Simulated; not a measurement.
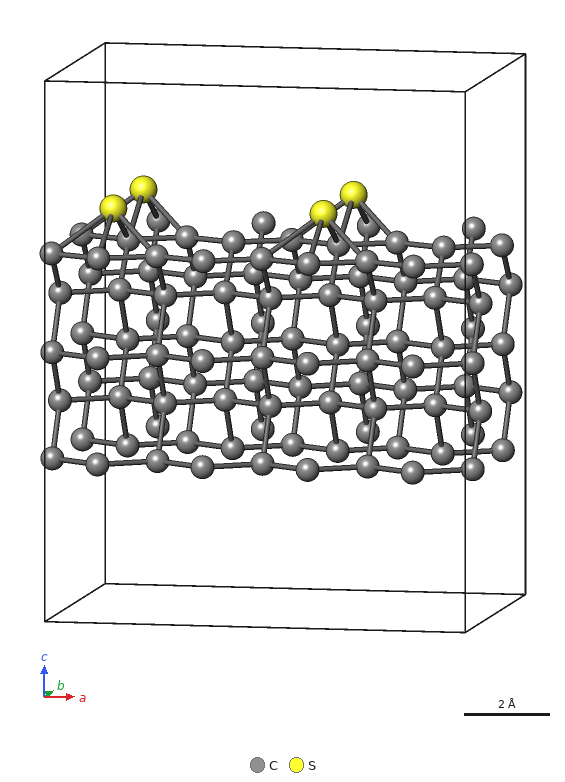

*The starting structure (ball-and-stick view of the 2 × 2 repeat of the cell, with the vacuum cut short, seen slightly off an axis). An atom can appear more than once, as a periodic image.*

C$_{20}$S: geometry relaxation (part 1 of 4)

C$_{20}$S (slab, 21 atoms in the cell), computed with DFT PBE, scalar-relativistic, plane waves, PAW, PAW set soft_1, spin-polarised.

The structure derives from an entry of the Crystallography Open Database. The input holds or restrains some coordinates. Forces given for the steps count only the free coordinates.

### The input
```yaml
crystal:
  lattice:
    - [5.0509324483, 0.0, 0.0]
    - [0.0, 3.5715485855, 0.0]
    - [0.0, 0.0, 20.3790412018]
  atoms:
    - { symbol: C, position: [0.25, 0.0, 0.196280088] }
    - { symbol: C, position: [0.75, 0.0, 0.196280088] }
    - { symbol: C, position: [0.0, 0.25, 0.196280088] }
    - { symbol: C, position: [0.5, 0.25, 0.196280088] }
    - { symbol: C, position: [0.0, 0.5, 0.2582424296] }
    - { symbol: C, position: [0.5, 0.5, 0.2582424296] }
    - { symbol: C, position: [0.25, 0.75, 0.2582424296] }
    - { symbol: C, position: [0.75, 0.75, 0.2582424296] }
    - { symbol: C, position: [0.25, 0.0024640191, 0.3199149149] }
    - { symbol: C, position: [0.75, 0.0024640191, 0.3199149149] }
    - { symbol: C, position: [0.0, 0.2475359809, 0.3199149149] }
    - { symbol: C, position: [0.5, 0.2475359809, 0.3199149149] }
    - { symbol: C, position: [0.0, 0.5097084318, 0.3835991958] }
    - { symbol: C, position: [0.5, 0.5097084318, 0.3835991958] }
    - { symbol: C, position: [0.25, 0.7402915682, 0.3835991958] }
    - { symbol: C, position: [0.75, 0.7402915682, 0.3835991958] }
    - { symbol: C, position: [0.25, 0.0294931921, 0.4356947471] }
    - { symbol: C, position: [0.75, 0.0294931921, 0.4356947471] }
    - { symbol: C, position: [0.0, 0.2205068079, 0.4356947471] }
    - { symbol: C, position: [0.5, 0.2205068079, 0.4356947471] }
    - { symbol: S, position: [0.25, 0.5294931921, 0.4829581429], spin: 2.0 }
basis:
  ecutwfc: 420
kpoints:
  mp_grid: { grid: [5, 8, 1] }
hamiltonian:
  xc: pbe
  pseudopotentials: { kind: paw, paw: { folder: soft_1 } }
scf:
  occupations: { method: gaussian, width: 0.05 }
output:
  forces: true
  eigenvalues: true
  populations: true
  write_density: true
  write_potential: true
  elf: true
  volumetric_format: npy
magnetization:
  spin_polarized: true
relax:
  adjacent_minimum: "off"
  f_tol: 0.025
  max_steps: 16
  constraints:
    - { sites: [0, 1, 2, 3, 4, 5, 6, 7, 8, 9, 10, 11, 12, 13, 14, 15, 16, 17, 18, 19] }
    - { sites: [20], fix: xy }
efield:
  axis: 3
  dipole_correction: true
  ramp_width: 0.04
```

Run as:
```bash
dft run input.yaml --threads 2 --pin off --max-ram 6144MiB --backend cpu --events-out ev --progress --plain --runs-dir out
```

### What the program printed
```
Engine: dft, x86_64-unknown-linux-gnu
Pseudopotentials: kind: paw
Pseudopotential: C, paw, valence charge 4, recommended cutoff 420 eV (normal), [file]
Pseudopotential: S, paw, valence charge 6, recommended cutoff 420 eV (normal), [file]
Functional definition: PBE
  parameter kappa = 0.804
  parameter beta = 0.06672455060314922
  exchange = pbe_x(kappa = kappa, mu = beta*pi^2/3)
  correlation = pbe_c(beta = beta)
Crystal: 21 atoms, lattice volume = 367.631 Å³
Basis set: ecut = 420 eV, 7175 PW (Γ), exchange–correlation on 72×48×288 points (8 copies of the dense FFT grid, shifted against one another)
Bands: 65, of which v1, the nominal top of the filled ones, is band 43 counted from 1 (42 counted from 0)
Symmetry: 2 space group operations
k-points: 15 of 40 (time reversal used)
Non-local potential: C, projectors of the file, l = 0: 2, l = 1: 2, l = 2: 1
Non-local potential: S, projectors of the file, l = 0: 2, l = 1: 2, l = 2: 1
PAW form: soft (Blöchl's): semilocal exchange-correlation on the pseudo side does not see the compensation charge
PAW one-centre angular grid: C, 110 points (default); XC on 64 Gauss nodes
PAW one-centre angular grid: S, 110 points (default); XC on 64 Gauss nodes
Initial density: superposition of atomic densities (neutral atoms: chi_scale 0, normalization atom)
Starting moments: Σ|m| = 2 μB on 1 of 21 sites
Initial wavefunctions: pseudopotential atomic-orbital guess
Functional: x = pbe(κ = 0.804, μ = 0.2195149727645171), c = pbe(β = 0.06672455060314922)
```

The PBE relaxation behind this (21 atoms in its input) took 3.9 min (wall time) on 2 threads of Intel Xeon 6975P-C (Granite Rapids), with a peak memory of 1 GiB. The host was shared, and the program was a development build.
